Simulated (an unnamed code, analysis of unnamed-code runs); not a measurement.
# Charge state −1 of NV in C (Fd-3m), part 2 of 2

How does the lattice of C (Fd-3m) respond to NV at charge −1, and which states lie at the filling edge? The model is a cell of 128 host atoms with 1 site emptied and 1 N put on a site of the host.

unnamed code; plane-wave PAW DFT, PBE; relaxation and single points of a defect supercell at fixed charge in a uniform background.

So far: The structure; Geometry, PBE.

## (3) Single point on the relaxed structure

Level of this step: plane-wave PAW DFT, PBE; single point of a charged defect supercell on the structure relaxed with PBE (unnamed code).

The relaxed structure is kept and the sampling changed to a 2×2×2 shifted mesh. This run also reports how far each state near the gap is spread, and the spin density at the nuclei.

The sampling is now a 2×2×2 shifted mesh.

Contents of qm1_M2.point/input.yaml:

```yaml
crystal:
  checkpoint: "../qm1_M2.relax_smeared.run"
  host: checkpoint
total_charge: -1
basis:
  ecutwfc: 420
  xc_grid: 2
hamiltonian:
  xc: pbe
kpoints:
  mp_grid: { grid: [2, 2, 2], shift: [0.5, 0.5, 0.5] }
magnetization:
  spin_polarized: true
  initial_magnetization: 2
  spin_locking: { lock_magnetization: hard }
scf:
  occupations: { method: fermi_dirac, width: 0.01 }
  max_iter: 100
output:
  forces: true
  eigenvalues: true
  charged_corrections:
    epsilon: 5.85
    static_epsilon: 5.85
    defect_position: [0.5, 0.5, 0.5]
  eigenstates: { localisation: true }
  populations: true
  efg: {}
  band_densities: [{ bands: [v1, v1] }, { bands: [c1, c1] }]
  write_density: true
  write_potential: true
  volumetric_format: npy
  elf: true
checkpoint:
  read: "../qm1_M2.relax_smeared.run"
  write: "../qm1_M2.point.run"
  compress: false
  write_wavefunctions: false
  write_every: 100000
```

Command:

```bash
> dft run input.yaml --threads 4 --pin off --max-ram 14131MiB --backend cpu --events-out ev --progress --plain --runs-dir out
```

Numbers of over 12 decimals in the logs are rounded to 6 here.

What it wrote:

```text
[...]
Warning: at least one further symmetry operation maps every atom of the structure, as the run holds it, onto an atom to within 2.03e-5 (fractional), and is not used: no operation is sought that the atoms, as the run holds them, miss by more than 2.00e-5, [...]
crystal.checkpoint: the structure is that of <dir>, a `relax` run, at its step 6: its result, under pbe at a charge of -1 e; 127 atoms read, 0 with a starting moment; crystal.structure_sha256 for this input is
[...]
Crystal: 127 atoms, lattice volume = 728.945 Å³
Basis set: ecut = 420 eV, 14211 PW (Γ), exchange–correlation on 144×144×144 points (8 copies of the dense FFT grid, shifted against one another)
Bands: 383, of which v1, the nominal top of the filled ones, is band 255 counted from 1 (254 counted from 0)
Symmetry: 1 space group operations
[...]
k-points: 4 of 8 (time reversal used)
[...]
Starting moments: Σ|m| = 2 μB on 127 of 127 sites; this step starts from the density that it was given
[...]
SCF iter   7: F=-31965.003315 eV  HF=-31965.003315 eV  |F-HF|=5.46e-9  |Δ(HF+E_count)|=   8.32e-8  Δρ=6.32e-7 (↑6.00e-7 ↓6.32e-7)  dr2=5.05e-9  dr2_m=5.09e-10  M=2.000 μB ∫|m|=2.222 μB  ethr=1.23e-11  ⟨swp⟩=7.1  Hψ=14339  notcnv=0
SCF 1 converged in 7 iterations: F = -31965.003315 eV  dr2 = 5.05e-9
[...]
SCF converged after 7 iterations
Stability checked in part: among states of this total moment the steps that led to this state did not find it unstable. No probe was made; neither looks for a lower state of another moment (fixed_total_moment; see scf.lower_state_search)
Magnetization: 2.0000 μB (256.0000 up, 254.0000 down)
Absolute magnetization: 2.2219 μB (∫|ρ↑−ρ↓|, with the PAW one-centre terms)
[...]
Per-site moments (μB) at R_I (Å): [(-0.000115578, 0.638117), (0.000558775, 0.638061), (-7.369636008033565e-5, 0.637730), [... 124 left out ...]
Free energy (F): -31965.003315 eV
[...]
Internal energy: -31965.003315 eV  (E = F + TS)
E sigma→0 (E₀):  -31965.003315 eV
Fermi energy:    15.381055 (↑ 16.234274, ↓ 15.053224) eV
[...]
--- Forces (eV/Å), atoms counted from 1 ---
  atom   1  C     -0.00264380     0.00064961     0.00081985
  atom   2  C      0.00290756     0.00587315     0.00559437
  [... 51 atoms left out ...]
  atom  54  N     -0.22265624     0.22114061     0.21994628
  [... 22 atoms left out ...]
  atom  77  C     -0.05650523     0.00792162    -0.04512579
  atom  78  C      0.20840073    -0.21061983     0.29482353
  atom  79  C     -0.01493611     0.06406774    -0.05390792
  [... 3 atoms left out ...]
  atom  83  C     -0.05741830    -0.04519618     0.00757711
  atom  84  C      0.20691182     0.29290981    -0.20978793
  atom  85  C     -0.29863810    -0.21175540    -0.21153709
  atom  86  C      0.04355753     0.05365742     0.01413996
  [... 3 atoms left out ...]
  atom  90  C     -0.01555816    -0.05234650     0.06337951
  [... 1 atom left out ...]
  atom  92  C      0.04473299     0.01405060     0.05509560
  [... 35 atoms left out ...]
  max |Σ_I F_I| component: 1.11e-5 eV/Å
--- PAW observables at the nuclei: V_zz in 10²¹ V/m², potentials from the cell's mean, atoms counted from 1 ---
  [... 106 lines on atoms farther from the defect left out ...]
  atom  54  N  V_zz =   -14.357927   η = 0.0004   by run symmetry: allowed
            electrostatic potential = -518.480041 V   contact ρ = 1411.567764 e/Å³   contact ρ_s (e/Å³): all electrons -0.075029, valence -0.070375
  [... 44 lines on atoms farther from the defect left out ...]
  atom  77  C  V_zz =    -0.892200   η = 0.3759   by run symmetry: allowed
[...]
atom  78  C  V_zz =    -2.210914   η = 0.0707   by run symmetry: allowed
[...]
atom  79  C  V_zz =    -0.897494   η = 0.3671   by run symmetry: allowed
[...]
atom  83  C  V_zz =    -0.892365   η = 0.3759   by run symmetry: allowed
[...]
atom  84  C  V_zz =    -2.211393   η = 0.0708   by run symmetry: allowed
[...]
atom  85  C  V_zz =    -2.224327   η = 0.0697   by run symmetry: allowed
[...]
atom  86  C  V_zz =    -0.899010   η = 0.3760   by run symmetry: allowed
[...]
atom  90  C  V_zz =    -0.897372   η = 0.3671   by run symmetry: allowed
[...]
atom  92  C  V_zz =    -0.899154   η = 0.3763   by run symmetry: allowed
[...]
--- Charged-cell corrections in eV (Makov–Payne, q = -1.000 e, ε = 5.850) ---
[...]
E_corr1          = +0.394979  (monopole, q²α_M/2εL)
[...]
--- Band table (eV; the first three rows and the last of 8) ---
[...]
[... further k-points left out ...]
--- Löwdin populations: 127 sites ---
  site symbol       q [e]    m [muB]
     0      C      3.9910    -0.0002
     1      C      3.9914     0.0010
  [... 51 atoms left out ...]
    53      N      5.1970     0.0024
  [... 22 atoms left out ...]
    76      C      3.9807    -0.0147
    77      C      4.1242     0.5517
    78      C      3.9806    -0.0149
  [... 3 atoms left out ...]
    82      C      3.9807    -0.0147
    83      C      4.1243     0.5516
    84      C      4.1254     0.5486
    85      C      3.9806    -0.0146
  [... 3 atoms left out ...]
    89      C      3.9806    -0.0149
  [... 1 atom left out ...]
    91      C      3.9806    -0.0146
  [... 35 atoms left out ...]
  spilling = 0.003712 (of n_electrons = 510.000000)
--- Band densities, each state counted as filled ---
  window                                       electrons  max residual (eV)  cut levels
  bands: [v1, v1]                    1.000000 + 1.000000             2.2e-4           0
  bands: [c1, c1]                    1.000000 + 1.000000             2.3e-4           0
```

Elapsed: 4.6 min, on 4 threads of Arm Neoverse V1, shared host; peak memory 5.6 GiB; 18 min of CPU time.

Under PBE at a 2×2×2 shifted mesh the largest force component on this structure is 0.30 eV/Å, so it isn't at rest in these settings.

From eigenstates.tsv, first k-point; energies on the run's zero. The participation number counts the atoms that a state is spread over, of 127; bands count from 0.

```
spin  band  energy (eV)  occupation  participation  largest share on  share
down   248       11.786        1.00          113.6               C85   0.01
down   249       11.893        1.00           26.0               N54   0.16
down   250       12.200        1.00          120.1               C85   0.02
down   251       12.686        1.00          108.3               C78   0.03
down   252       12.697        1.00          119.9              C109   0.01
down   253       14.316        1.00           10.6               N54   0.22
down   254       15.964        0.00            6.0               C85   0.37
down   255       16.180        0.00            5.8               C78   0.29
down   256       17.652        0.00          107.9               C53   0.02
down   257       17.691        0.00          120.5               C34   0.01
down   258       17.694        0.00          118.6               C53   0.01
  up   250       12.153        1.00          115.7               C85   0.02
  up   251       12.585        1.00          102.2               N54   0.03
  up   252       12.651        1.00          115.5               C78   0.02
  up   253       13.799        1.00            9.3               N54   0.29
  up   254       14.771        1.00            5.8               C85   0.38
  up   255       14.971        1.00            5.6               C78   0.29
  up   256       17.638        0.00          108.8               C53   0.02
  up   257       17.675        0.00          119.5               C53   0.01
  up   258       17.681        0.00          120.5               C34   0.01
  up   259       17.757        0.00          111.6               C31   0.01
  up   260       17.789        0.00          115.8               C14   0.01
```

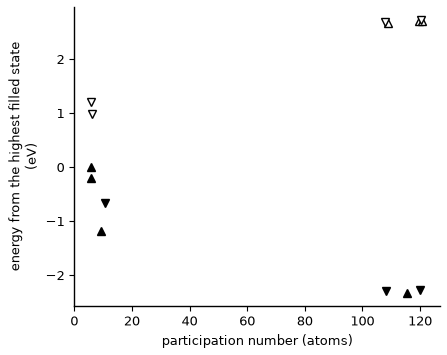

States next to the filling edge at the first k-point: energy against spread. Filled marks are occupied, open marks empty; triangles up and down are the spins.

Under PBE at the first k-point of a 2×2×2 shifted mesh, the highest filled state is spin up, spread over 6 of 127 atoms, and the lowest empty one, 0.99 eV above it, is spin down, spread over 6 of 127 atoms.

Löwdin populations of the atoms near the centre, and their excess over far atoms of the same element, which can also hold differences between inequivalent host sites (the log counts sites from 0):

```
atom  distance from the centre (Å)  electrons  excess
 C78                          1.66      4.124   0.133
 C84                          1.66      4.124   0.133
 C85                          1.66      4.125   0.134
 N54                          1.70      5.197       -
 C77                          2.50      3.981  -0.011
 C79                          2.50      3.981  -0.011
 C83                          2.50      3.981  -0.011
 C90                          2.50      3.981  -0.011
```

The largest moments in the atoms' spheres: C78 0.24, C84 0.24, C85 0.24, C70 0.02, C82 0.02, C93 0.02 μB.

Contact couplings A = (2/3) μ0 ge μB gN μN ρs / (2S h), for each element's most abundant magnetic isotope:

```
atom  isotope  distance from the centre (Å)  contact spin density (e/Å³)  A (MHz)
 C84      13C                          1.66                         1.31    108.8
 C78      13C                          1.66                         1.31    108.8
 C85      13C                          1.66                         1.30    108.0
 C72      13C                          3.90                        0.185     15.4
 C89      13C                          3.90                        0.185     15.4
 C70      13C                          3.89                        0.182     15.2
 C82      13C                          3.90                        0.182     15.2
 C93      13C                          3.90                        0.182     15.1
 C87      13C                          3.90                        0.182     15.1
C101      13C                          3.90                        0.160     13.4
```

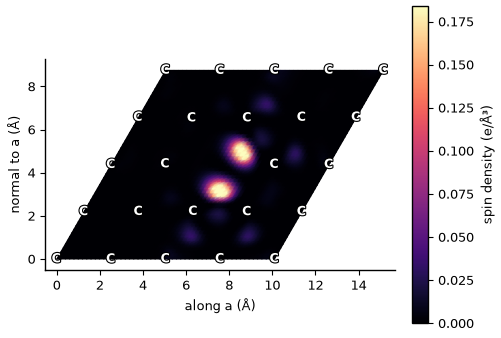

Spin density in the ac plane at fractional y = 0.500, through the centre, with atoms of C within 0.45 Å of it.

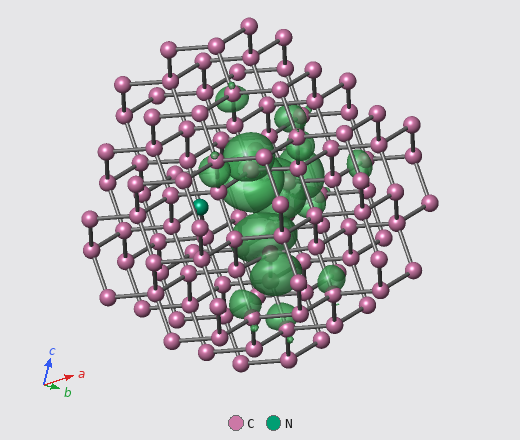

Surface of spin density = 0.021 e/Å³, which holds about 70 % of the integral of its size. Atoms within 5.5 Å of the centre are drawn.

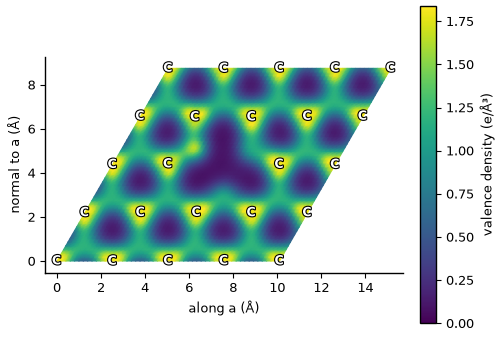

Valence density in the ac plane at fractional y = 0.500, through the centre, with atoms of C within 0.45 Å of it. It is the smooth field of the valence electrons, not physical close to the nuclei.

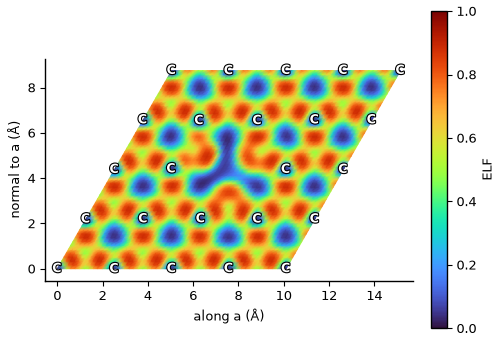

ELF in the ac plane at fractional y = 0.500, through the centre, with atoms of C within 0.45 Å of it. It is the smooth field of the valence electrons, not physical close to the nuclei.

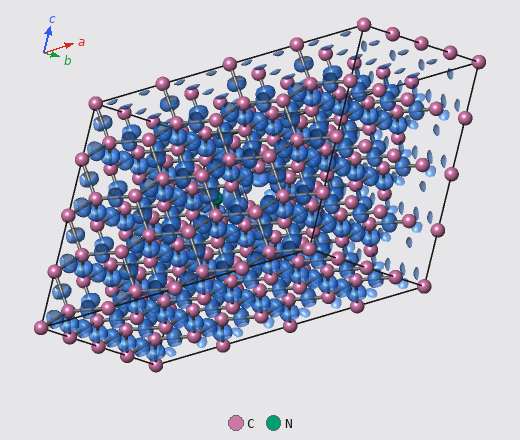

Surface of ELF = 0.85. Bonds to atoms that aren't drawn are left out.

From the caveats of place-levels on the PBE run of this state at a 2×2×2 shifted mesh, each cut to its opening words:

- charge −1 (2 μB): it parts from the run at its places by a charge that spreads by about 1.5 Å along one vector (1.4 Å or more is wide), by its potential at epsilon 5.85, taken [...]

## (4) Summary of results

| Quantity | Value |
| --- | --- |
| charge | −1 |
| total moment | 2.00 μB, locked in the input |
| energy gained in the first finished relaxation of this state as set up | 8.41 eV, from the randomly displaced start |
| largest displacement from the ideal sites | 0.15 Å |
| atoms nearest to the centre | C 1.66, C 1.66, C 1.66, N 1.70, C 2.50, C 2.50, C 2.50, C 2.50, C 2.50, C 2.50, C 2.52, C 2.52, C 2.52, C 2.52 Å |
| highest filled state at the first k-point | spin up, spread over 6 of 127 atoms |
| lowest empty state at the first k-point | 0.99 eV above it, spin down, spread over 6 of 127 atoms |

What this shows: At charge −1 the cell relaxes by 8.41 eV from its start (a figure that depends in part on that start) in its first finished relaxation; after the last one (PBE) atoms stand up to 0.15 Å from the ideal sites; at the first k-point the highest filled state is spread over 6 of 127 atoms and the lowest empty one lies 0.99 eV above it. place-levels (PBE) holds charge −1 at 2 μB. The energy fell by 8.415 eV from the randomly displaced start; against the sites as typed, N54 ends farthest off, by 0.15 Å. Against a neutral run at the same places, place-levels reads the difference in charge as wide (1.52 Å where it is widest against the cell, wide from 1.43 Å); the carrier so read can be that of either run. Keep in mind: PBE makes the gap too small and tends to spread out bound carriers; force components of up to 0.30 eV/Å remain in a run at the final settings.

[Logs are printed without paths, hosts, clocks, repeated set-up lines and the standing remarks that a program may print on its own settings, such as how far it seeks lower states.]

[Hosts, paths, dates, database ids (printed as entryN), source tags and the programs' standing remarks are cut or masked in the printed files.]

[A defect's name tells the site on which it was built; relaxed atoms can leave that site.]

[For some hosts the program warned that the k-mesh of the response run may be too coarse for force constants and the static dielectric constant; such warnings are not shown here.]
